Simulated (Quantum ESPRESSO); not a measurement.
# How the atoms sit in OsSb₂

OsSb₂ (space group Pnnm, No. 58); a = 6.016 Å, b = 6.766 Å and c = 3.255 Å. Cell and atoms were relaxed with PBE in Quantum ESPRESSO.

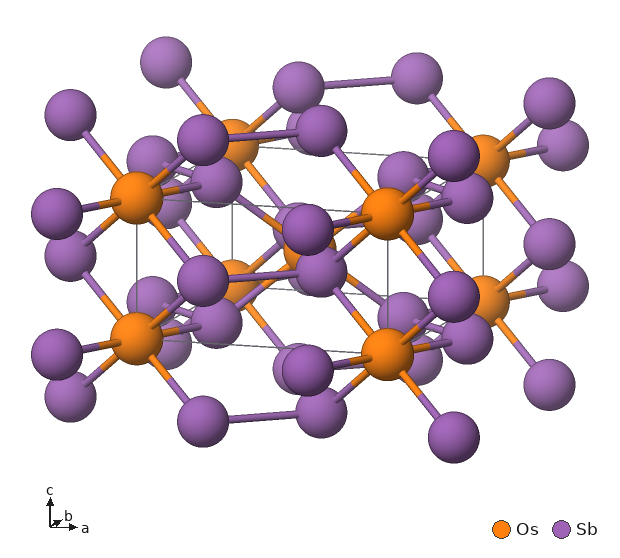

The frame is the conventional cell. Atoms beyond the cell are drawn where they complete the neighbours of those inside.

## Questions

1. By how many Sb atoms is Os surrounded, and in which shape?
2. And seen from Sb: to which atoms is it bound?

## Answers

1. Six Sb, at the corners of a distorted octahedron, 2.66–2.69 Å away.
2. To three Os and one Sb.

The run (Quantum ESPRESSO's pw.x, cell relaxation, PBE, Sb2Os, 6 atoms, k-mesh 4×4×8, cutoff 884.4 eV) took 14 min on 4 MPI ranks of Arm Neoverse V1, shared host.

[This study's Quantum ESPRESSO runs used version 7.5.]
